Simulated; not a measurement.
# Relaxation around an H vacancy in BeH₂

An H vacancy in BeH₂, a crystal with space group Ibam: charge state −1, in a supercell of 71 atoms. The atoms were relaxed with PBEsol.

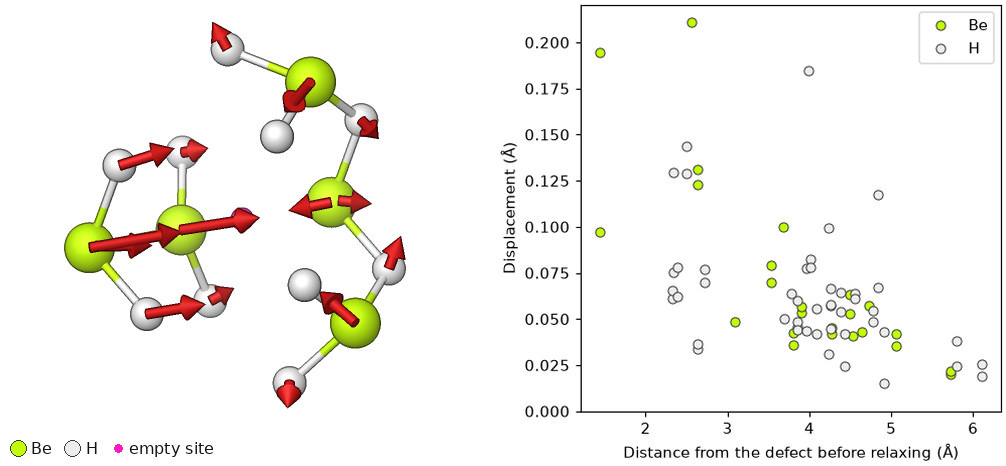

Left: the surroundings of the defect before relaxing, with arrows 7 times as long as the displacements. Right: how far each atom moves.

The nearest neighbours of the empty site are two Be. Their distance from it shrinks from 1.44 to 1.31 Å on average. They don't all do so alike: afterwards they lie between 1.26 and 1.35 Å away. The largest displacement is 0.21 Å; beyond 4.0 Å, half the shortest distance between a defect and its periodic image, no atom moves by more than 0.12 Å.

The run (relaxation of atoms, PBEsol, Be24H47, 71 atoms, charge -1, k-mesh 1×1×1, cutoff 420 eV) took 18 s on 4 threads of Arm Neoverse V1, shared host.
